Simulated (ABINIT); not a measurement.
# Quasiparticle gap of FeS2 (Marcasite) in ABINIT, part 3 of 3

Wanted: ground state, empty states, screening and self-energy for FeS2 (Marcasite).

ABINIT 10.8.3; PBE and many-body steps on it, plane waves. Known limits of the many-body steps: not at the basis limit; no spin polarisation; d states lean on the start; coarse k mesh.

So far. Step 3 (Bands along the symmetry lines): The gap is 0.787 eV, −0.050 eV from the run before at this level. Step 4 (Empty states on the mesh, 4×2×4 mesh, 93 bands): On this mesh the gap is 0.829 eV.

The database entry behind the starting cell differs from later determinations by our own check (an axis about 0.6 % short against later determinations), so it need not match the best structure at ambient conditions.

## Step 5: Screening, 4×2×4 mesh, 85 bands, screening to 103.4 eV

The RPA dielectric matrix is built and inverted for each q.

This step: RPA screening on PBE, plane waves, norm-conserving pseudopotentials.

The input, run.abi:

```
acell 3*1.0 Angstrom
rprim 
  4.440000000000 0.000000000000 0.000000000000
  0.000000000000 5.390000000000 0.000000000000
  0.000000000000 0.000000000000 3.370000000000
ntypat 2
znucl 26 16
natom 6
typat 1 1 2 2 2 2
xred 
  0.000000000000 0.000000000000 0.000000000000
  0.500000000000 0.500000000000 0.500000000000
  0.203000000000 0.375000000000 0.000000000000
  0.297000000000 0.875000000000 0.500000000000
  0.797000000000 0.625000000000 0.000000000000
  0.703000000000 0.125000000000 0.500000000000
pp_dirpath "pseudos"
pseudos "Fe.upf, S.upf"
ecut 41
ngkpt 4 2 4
nshiftk 1
shiftk 0 0 0
kptopt 1
chksymbreak 0
istwfk *1
occopt 1
irdwfk 1
optdriver 3
nband 85
ecuteps 3.8
inclvkb 2
awtr 1
symchi 1
indata_prefix "in"
outdata_prefix "out"
tmpdata_prefix "tmp"
```

On the command line:

```console
OMP_NUM_THREADS=1 mpirun -n 4 abinit run.abi > log
```

Numbers of over 12 decimals in the logs are rounded to 6 here.

The log of the run:

```text
.Version 10.8.3 of ABINIT. v10.8.2 released Aug 2026.

 Symmetries : space group Pn n m (# 58); Bravais oP (primitive ortho.)
[... echo of the input left out ...]
== DATASET  1 ==================================================================
-   mpi_nproc: 4, omp_nthreads: 1 (-1 if OMP is not activated)

--- !DatasetInfo
iteration_state: {dtset: 1, }
dimensions: {natom: 6, nkpt: 18, mband: 85, nsppol: 1, nspinor: 1, nspden: 1, mpw: 6852, }
cutoff_energies: {ecut:  41.0, pawecutdg:  -1.0, }
electrons: {nelect:   5.60000000E+01, charge:   0.00000000E+00, occopt:   1.00000000E+00, tsmear:   1.00000000E-02, }

 SCREENING: Calculation of the susceptibility and dielectric matrices

 Based on a program developped by R.W. Godby, V. Olevano, G. Onida, and L. Reining.
 Incorporated in ABINIT by V. Olevano, G.-M. Rignanese, and M. Torrent.
.Using double precision arithmetic ; gwpc =  8

[... cell and pseudopotentials left out ...]
--------------------------------------------------------------------------------

 ==== K-mesh for the wavefunctions ====
 Number of points in the irreducible wedge :    18
[... list of points left out ...]
 Together with  8 symmetry operations and time-reversal symmetry
 yields    32 points in the full Brillouin Zone.

 ==== Q-mesh for the screening function ====
 Number of points in the irreducible wedge :    18
[... list of points left out ...]
 Together with  8 symmetry operations and time-reversal symmetry
 yields    32 points in the full Brillouin Zone.

 setmesh: FFT mesh size selected  =    32x   40x   24
          total number of points  =        30720

 vcoul_init : cutoff-mode = AUXILIARY_FUNCTION
 q-points for optical limit:   1
     1)      0.000010    0.000020    0.000030

- screening: taking advantage of time-reversal symmetry
- Maximum band index for partially occupied states nbvw = 28
- Remaining bands to be divided among processors   nbcw = 57
- Number of bands treated by each node ~14

 Number of electrons calculated from density =   56.0000; Expected =   56.0000
 average of density, n =  0.102894
 r_s =    1.3239
 omega_plasma =   30.9422 [eV]

 calculating chi0 at frequencies [eV] :
  1    0.000000E+00    0.000000E+00
  2    0.000000E+00    3.094215E+01

--------------------------------------------------------------------------------
  q-point number  1        q = ( 0.000000, 0.000000, 0.000000) [r.l.u.]
--------------------------------------------------------------------------------
[... chi0 elements left out ...]
 For q-point:  0.000010 0.000020 0.000030
  dielectric constant =  19.4496
  dielectric constant without local fields =  20.0724

  Average fulfillment of the sum rule on Im[epsilon] for q-point    1 :     39.78  [%]
[... wings left out ...]
  q-point number  2        q = ( 0.250000, 0.000000, 0.000000) [r.l.u.]
--------------------------------------------------------------------------------
[... chi0 elements left out ...]
  Average fulfillment of the sum rule on Im[epsilon] for q-point    2 :     51.72  [%]

 [... 16 further q-points ...]
```

It took 2.3 min on 4 MPI ranks of Arm Neoverse V1, shared host; peak memory 2.1 GiB; 9.3 min of CPU time.

Numbers from this step:

```yaml
eps_infinity_with_local_fields_on_this_mesh_along_the_program_s_q_direction: 19.45
the_same_without_local_fields: 20.07
plasma_frequency: 30.94 eV
plane_waves_in_the_screening_matrix: 191
```

Local fields lower ε∞ by 3 %. On a Γ-centred mesh this coarse the value itself is usually too large, while a short band sum pulls it down.

## Step 6: Self-energy, 4×2×4 mesh, 85 bands, screening to 103.4 eV

The self-energy is evaluated for the states that the input lists, and the levels follow from it, in one-shot runs by the linearised quasiparticle equation.

This step: G0W0 on PBE, plane waves, norm-conserving pseudopotentials.

Edit run.abi of step 5 so:

```diff
@@ -27,8 +27,19 @@
 irdwfk 1
-optdriver 3
+optdriver 4
 nband 85
+gwcalctyp 0
+ecutsigx 41
+symsigma 1
+nkptgw 3
+kptgw 
+  0.2500000000 0.0000000000 0.2500000000
+  0.0000000000 0.5000000000 0.5000000000
+  0.0000000000 0.0000000000 0.0000000000
+bdgw 
+  27 30
+  27 30
+  27 30
 ecuteps 3.8
-inclvkb 2
-awtr 1
-symchi 1
+irdscr 1
+ppmodel 1
 indata_prefix "in"
```

The log of the run:

```text
.Version 10.8.3 of ABINIT. v10.8.2 released Aug 2026.

 Symmetries : space group Pn n m (# 58); Bravais oP (primitive ortho.)
[... echo of the input left out ...]
== DATASET  1 ==================================================================
-   mpi_nproc: 4, omp_nthreads: 1 (-1 if OMP is not activated)

--- !DatasetInfo
iteration_state: {dtset: 1, }
dimensions: {natom: 6, nkpt: 18, mband: 85, nsppol: 1, nspinor: 1, nspden: 1, mpw: 6852, }
cutoff_energies: {ecut:  41.0, pawecutdg:  -1.0, }
electrons: {nelect:   5.60000000E+01, charge:   0.00000000E+00, occopt:   1.00000000E+00, tsmear:   1.00000000E-02, }

 SIGMA: Calculation of the GW corrections

 Based on a program developped by R.W. Godby, V. Olevano, G. Onida, and L. Reining.
 Incorporated in ABINIT by V. Olevano, G.-M. Rignanese, and M. Torrent.
.Using double precision arithmetic ; gwpc =  8

[... cell and pseudopotentials left out ...]
--------------------------------------------------------------------------------

 ==== K-mesh for the wavefunctions ====
 Number of points in the irreducible wedge :    18
[... list of points left out ...]
 Together with  8 symmetry operations and time-reversal symmetry
 yields    32 points in the full Brillouin Zone.

 ==== Q-mesh for screening function ====
 Number of points in the irreducible wedge :    18
[... list of points left out ...]
 Together with  8 symmetry operations and time-reversal symmetry
 yields    32 points in the full Brillouin Zone.

 vcoul_init : cutoff-mode = AUXILIARY_FUNCTION
 q-points for optical limit:   1
     1)      0.000010    0.000020    0.000030
 setmesh: FFT mesh size selected  =    50x   60x   40
          total number of points  =       120000

 Number of electrons calculated from density =   56.0000; Expected =   56.0000
 average of density, n =  0.102894
 r_s =    1.3239
 omega_plasma =   30.9422 [eV]

 === KS Band Gaps ===
  >>>> For spin  1
   Minimum direct gap =   1.1713 [eV], located at k-point      :   0.0000  0.5000  0.5000
   Fundamental gap    =   0.8286 [eV], Top of valence bands at :   0.2500  0.0000  0.2500
                                       Bottom of conduction at :   0.0000  0.5000  0.5000
 SIGMA fundamental parameters:
 PLASMON POLE MODEL  1
 number of plane-waves for SigmaX                 6807
 number of plane-waves for SigmaC and W            191
 number of plane-waves for wavefunctions          6807
 number of bands                                    85
 number of independent spin polarizations            1
 number of spinorial components                      1
 number of k-points in IBZ                          18
 number of q-points in IBZ                          18
 number of symmetry operations                       8
 number of k-points in BZ                           32
 number of q-points in BZ                           32
 number of frequencies for dSigma/dE                 9
 frequency step for dSigma/dE [eV]                0.25
 number of omega for Sigma on real axis              0
 max omega for Sigma on real axis  [eV]           0.00
 zcut for avoiding poles [eV]                     0.10

 EPSILON^-1 parameters (SCR file):
 dimension of the eps^-1 matrix on file            191
 dimension of the eps^-1 matrix used               191
 number of plane-waves for wavefunctions          6807
 number of bands                                    85
 number of q-points in IBZ                          18
 number of frequencies                               2
 number of real frequencies                          1
 number of imag frequencies                          1

 matrix elements of self-energy operator (all in [eV])

 Perturbative Calculation

--- !SelfEnergy_ee
iteration_state: {dtset: 1, }
kpoint     : [   0.250,    0.000,    0.250, ]
spin       : 1
KS_gap     :    1.298
QP_gap     :    1.577
Delta_QP_KS:    0.278
data: !SigmaeeData |
     Band     E0 <VxcDFT>   SigX SigC(E0)      Z dSigC/dE  Sig(E)    E-E0       E
       27   9.233 -24.875 -29.276   5.808   0.721  -0.388 -23.861   1.014  10.247
       28   9.435 -25.348 -29.749   5.854   0.721  -0.387 -24.300   1.048  10.483
       29  10.734 -23.794 -17.869  -4.123   0.736  -0.359 -22.468   1.326  12.060
       30  11.092 -23.729 -18.619  -3.384   0.736  -0.359 -22.459   1.270  12.362

--- !SelfEnergy_ee
iteration_state: {dtset: 1, }
kpoint     : [   0.000,    0.500,    0.500, ]
spin       : 1
KS_gap     :    1.171
QP_gap     :    1.523
Delta_QP_KS:    0.352
data: !SigmaeeData |
     Band     E0 <VxcDFT>   SigX SigC(E0)      Z dSigC/dE  Sig(E)    E-E0       E
       27   9.093 -27.107 -32.630   7.172   0.703  -0.422 -25.948   1.159  10.251
       28   9.093 -27.107 -32.630   7.172   0.703  -0.422 -25.948   1.159  10.251
       29  10.264 -26.782 -21.223  -3.469   0.722  -0.384 -25.272   1.510  11.774
       30  10.264 -26.782 -21.223  -3.469   0.722  -0.384 -25.272   1.510  11.774

--- !SelfEnergy_ee
iteration_state: {dtset: 1, }
kpoint     : [   0.000,    0.000,    0.000, ]
spin       : 1
KS_gap     :    1.658
QP_gap     :    1.056
Delta_QP_KS:   -0.602
data: !SigmaeeData |
     Band     E0 <VxcDFT>   SigX SigC(E0)      Z dSigC/dE  Sig(E)    E-E0       E
       27   8.678 -26.408 -30.502   5.734   0.708  -0.413 -25.248   1.161   9.838
       28   8.927 -25.539 -27.685   3.737   0.721  -0.387 -24.392   1.147  10.075
       29  10.585 -13.297  -9.661  -2.945   0.789  -0.267 -12.752   0.546  11.131
       30  10.849 -26.694 -22.250  -2.464   0.723  -0.382 -25.262   1.433  12.282

== END DATASET(S) ==============================================================
================================================================================

 -outvars: echo values of variables after computation  --------
           etotal      0.0000000000E+00
            nband          85
             nkpt          18
          spgroup          58
 [... the other variables as echoed above ...]

 Calculation completed.
```

Elapsed: 18 s, on 4 MPI ranks; peak memory 1.7 GiB; 73 s of CPU time.

Numbers from this step:

```yaml
g0w0_gap_on_the_points_computed: 0.6480 eV
starting_gap_on_the_mesh: 0.8286 eV
k_of_the_valence_top: 0.25, 0, 0.25
k_of_the_conduction_bottom: 0, 0, 0
z_at_the_valence_top: 0.721
z_at_the_conduction_bottom: 0.789
least_direct_g0w0_gap_on_the_computed_points: 1.056 eV
```

The gap on the mesh goes from 0.83 eV to 0.65 eV, a correction of −0.18 eV.

Limits: finite bands, cutoff and mesh; no spin polarisation; d states lean on the start; coarse k mesh. v1 is the top filled band, c1 the lowest empty one. Levels before and after the correction, in eV, zero at the valence-band top of each column:

|  | conduction bottom | valence top |
| --- | --- | --- |
| Kohn-Sham | 0.83 | 0.00 |
| G0W0 | 0.65 | 0.00 |

|  | level | energy (eV) |
| --- | --- | --- |
| Kohn-Sham | (0.25 0 0.25) v2 | -0.202 |
| Kohn-Sham | (0.25 0 0.25) v1 | 0.000 |
| Kohn-Sham | (0.25 0 0.25) c1 | 1.298 |
| Kohn-Sham | (0.25 0 0.25) c2 | 1.657 |
| Kohn-Sham | Γ v2 | -0.758 |
| Kohn-Sham | Γ v1 | -0.508 |
| Kohn-Sham | Γ c1 | 1.150 |
| Kohn-Sham | Γ c2 | 1.414 |
| G0W0 | (0.25 0 0.25) v2 | -0.236 |
| G0W0 | (0.25 0 0.25) v1 | 0.000 |
| G0W0 | (0.25 0 0.25) c1 | 1.577 |
| G0W0 | (0.25 0 0.25) c2 | 1.879 |
| G0W0 | Γ v2 | -0.645 |
| G0W0 | Γ v1 | -0.408 |
| G0W0 | Γ c1 | 0.648 |
| G0W0 | Γ c2 | 1.799 |

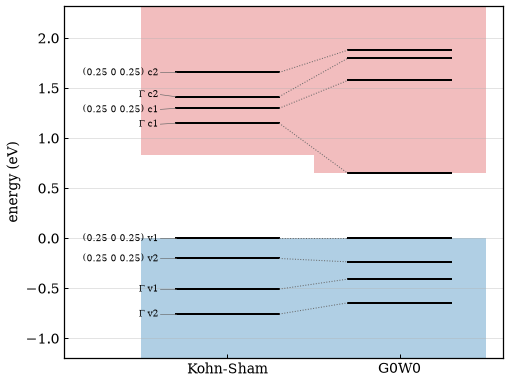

Levels before and after the correction. Shaded: valence and conduction bands.

## Step 7: Where the time went

Times are wall times on 4 MPI ranks of Arm Neoverse V1, shared host, good to a factor of about two.

| step | time | share | memory (GiB) |
| --- | --- | --- | --- |
| ground state | 3.2 min | 31 % | 0.5 |
| bands along the symmetry lines | 2.8 min | 28 % | 0.64 |
| empty states on the mesh | 92 s | 15 % | 0.48 |
| screening | 2.3 min | 23 % | 2.1 |
| self-energy | 18 s | 3 % | 1.7 |

## Step 8: Outcome

| Property | Result |
| --- | --- |
| PBE gap | 0.79 eV, indirect |
| G0W0 gap on the mesh | 0.65 eV |
| G0W0 gap over the zone (rigid shift) | 0.61 eV |
| GW settings | 4×2×4 mesh, 85 bands, screening to 103.4 eV, Godby-Needs plasmon pole |
| known limits | not at the basis limit; no spin polarisation; d states lean on the start; coarse k mesh |

In words: G0W0 moves the gap on the mesh from 0.83 eV to 0.65 eV (−0.18 eV), with Z of 0.72 and 0.79 at the edges. The mesh misses the band edges by 0.04 eV in all; a rigid shift gives 0.61 eV for the zone. Local fields lower the RPA ε∞ on this mesh from 20.07 to 19.45; a Γ-centred mesh this coarse tends to raise both, most where the direct gap is narrow, while a short band sum lowers them. Only 3 of the mesh's irreducible points were corrected, so a valley elsewhere could overtake. Bands and cutoff are finite, so the gap is not at the basis limit. The miss can reach some tenths of an eV and take either sign; the mesh is an error of its own. In the G0W0 run levels were corrected at 3 k points alone, so a gap called «on the mesh» is the least over those, and an edge elsewhere would be missed. The 4×2×4 mesh is coarse for this cell, which bears on the long-range parts of exchange and screening. The runs have no spin polarisation. For a closed low-spin shell that is the natural state; where a d or f shell is open it is a constraint, and the gap is then not the crystal's own. With d states at the gap, one-shot GW leans hard on its start.

[Paths, hosts, dates, memory and timing lines, banners, echoed tables and standing remarks are left out of the program output.]

[Logs are printed without paths, hosts, clocks, repeated set-up lines and the standing remarks that a program may print on its own settings, such as how far it seeks lower states.]

[Runs of the session that timed out or met a known fault of the program may be left out.]

[Hosts, paths, dates, database ids (printed as entryN), source tags and the programs' standing remarks are cut or masked in the printed files.]

[G0W0 gaps are taken among the corrected bands and points alone; a level outside them can change the order at an edge.]

[Where the unnamed code stands beside ABINIT at settings called matched, ABINIT's density can come from a denser mesh and the files from another edition; pairs whose starting gaps differed by over 0.03 eV were left out, so agreement reads better than it is.]
